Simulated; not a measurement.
# MnO: crystal structure

MnO in the orthorhombic space group Cmc2₁, with a = 3.308 Å, b = 5.308 Å and c = 5.461 Å. This is the relaxed structure, by PBEsol.

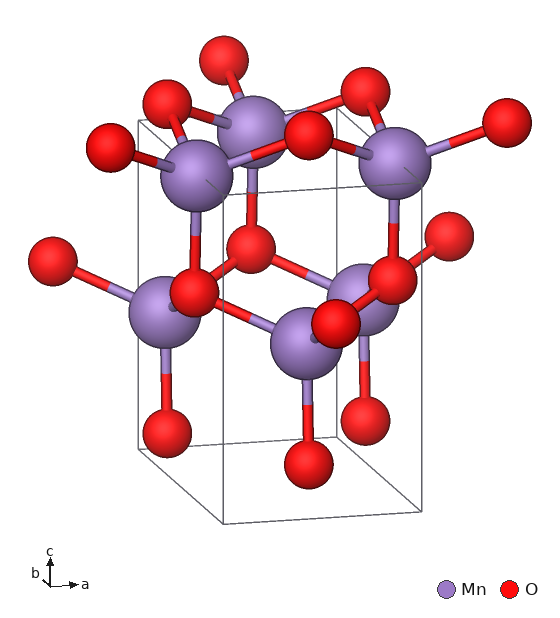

The frame is the conventional cell. Atoms beyond the cell are drawn where they complete the neighbours of those inside.

Around each Mn lie four O, at the corners of a tetrahedron, 1.98–1.99 Å away. The MnO₄ tetrahedra share corners with one another. Each O is bound to four Mn. Taken together, the bonds run through the whole crystal in three dimensions.

The conventional cell holds 4 formula units in 95.9 Å³, which makes a density of 4.91 g/cm³.

The run (cell relaxation, PBEsol, spin-polarised, MnO, 8 atoms, k-mesh 10×8×8, cutoff 420 eV) took 75 s on 4 threads of Arm Neoverse V1, shared host.
